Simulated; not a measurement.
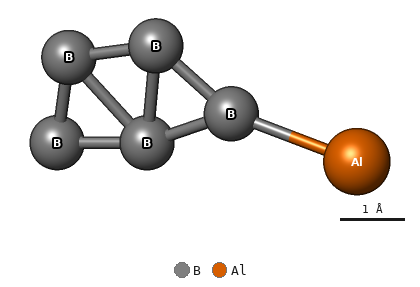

Figure 1. The structure (ball-and-stick view, seen at a tilt). Sticks mark near contacts.

Run report: AlB₅, single-point calculation

- system: AlB₅
- method: RKS wB97M-V/def2-TZVP

The geometry comes from this level: PBE0-D4/def2-SVP.

## Input file
```yaml
crystal:
  periodic: [false, false, false]
  atoms:
    - {symbol: B, position_ang: [-1.397665, 1.160169, 0.233000]}
    - {symbol: B, position_ang: [1.039156, -0.253119, 0.024835]}
    - {symbol: B, position_ang: [0.162452, 1.050846, 0.362455]}
    - {symbol: B, position_ang: [-0.583631, -0.423274, -0.206560]}
    - {symbol: B, position_ang: [-2.123254, -0.122950, -0.269959]}
    - {symbol: Al, position_ang: [2.902942, -1.411683, -0.143782]}
basis:
  gaussian: {orbitals: def2-TZVP, initial_orbitals: start.molden}
hamiltonian: {xc: {name: wB97M-V}}
scf: {omitted_lower_state_checks: [starts]}
output: {orbitals: {seedname: orbitals}}
```

Command:
```bash
dft run in.yaml --threads 4 --pin off --events-out ev --progress --plain --max-ram 3916MiB
```

## Log
```
Functional definition: wB97M-V
  name "wB97M-V"
  cite "Mardirossian & Head-Gordon, J. Chem. Phys. 144, 214110 (2016) doi:10.1063/1.4952647"
  cite "Becke, J. Chem. Phys. 107, 8554 (1997) doi:10.1063/1.475007"
  cite "Vydrov & Van Voorhis, J. Chem. Phys. 133, 244103 (2010) doi:10.1063/1.3521275"
  # Of w^i u^j: cxij and so on, Table III.
  parameter omega = 0.3/bohr
  parameter cx = 0.15
  parameter cx01 = 1.007
  parameter cx10 = 0.259
  parameter css00 = 0.443
  parameter css04 = -1.437
  parameter css10 = -4.535
  parameter css20 = -3.390
  parameter css43 = 4.278
  parameter cos00 = 1.000
  parameter cos10 = 1.358
  parameter cos20 = 2.924
  parameter cos21 = -8.812
  parameter cos60 = -1.390
  parameter cos61 = 9.142
  parameter b = 6.0
  parameter c = 0.01
  gx(w, u) = 1 - cx + cx01*u + cx10*w
  gss(w, u) = css00 + css04*u^4 + css10*w + css20*w^2 + css43*w^4*u^3
  gos(w, u) = cos00 + cos10*w + (cos20 + cos21*u)*w^2 + (cos60 + cos61*u)*w^6
  exchange = spin_sum(e_x_unif_sr(omega)*gx(b97_w, b97_u_x)) + cx*exact_x_sr(omega) + exact_x_lr(omega)
  correlation = spin_sum(e_c_pw_mod_same_spin*gss(b97_w, b97_u_same))
      + integral(e_c_pw_mod_opposite_spin*gos(b97_w_opposite, b97_u_opposite)) + vv10(b, c)
these checks for a lower state are left out or cut short: starts
1104 factors; their error is unknown
293 factors; integrals over basis functions are off by at most 3.7e-5 eV
mean field evaluation 1: about -9970.2550 eV, gradient 9.5e0 eV
mean field evaluation 2: about -9970.3844 eV, gradient 2.3e-1 eV
mean field evaluation 4: about -9970.3809 eV, gradient 4.9e-3 eV
mean field -9970.38089271 eV, -366.4047396403 hartree, gradient 1.9e-5 eV, S^2 0.000000; 0 other end points of the search recorded, 0 dependent functions left out
reference -9970.38093906 eV, -366.4047413437 hartree; 19, 19 occupied and 173, 173 virtual orbitals, 1104 factors
Total energy: -9970.38093906 eV, -366.4047413437 hartree
Checks for a lower state left out: starts
```

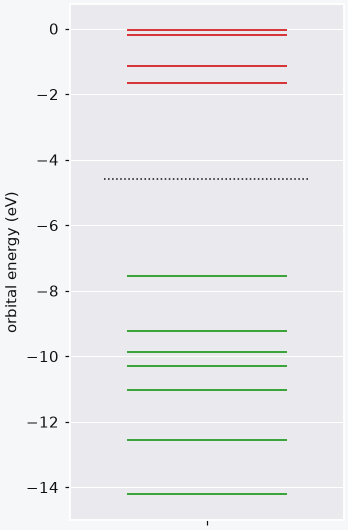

Figure 2. Orbital energies near the frontier; the dotted line parts filled from empty levels, and levels within 0.02 eV of each other stand side by side. Highest filled −7.54 eV, lowest empty −1.65 eV, 5.89 eV apart.

## Summary

```tsv
quantity	value
outcome	converged
total energy	−9970.3809 eV
SCF solution under orbital rotations	stable
HOMO	−7.54 eV
LUMO	−1.65 eV
hardware	4 threads of Arm Neoverse N1, 23 GiB of memory available, shared host
wall time	9.5 s (CPU time 35 s)
peak memory	0.58 GiB
```
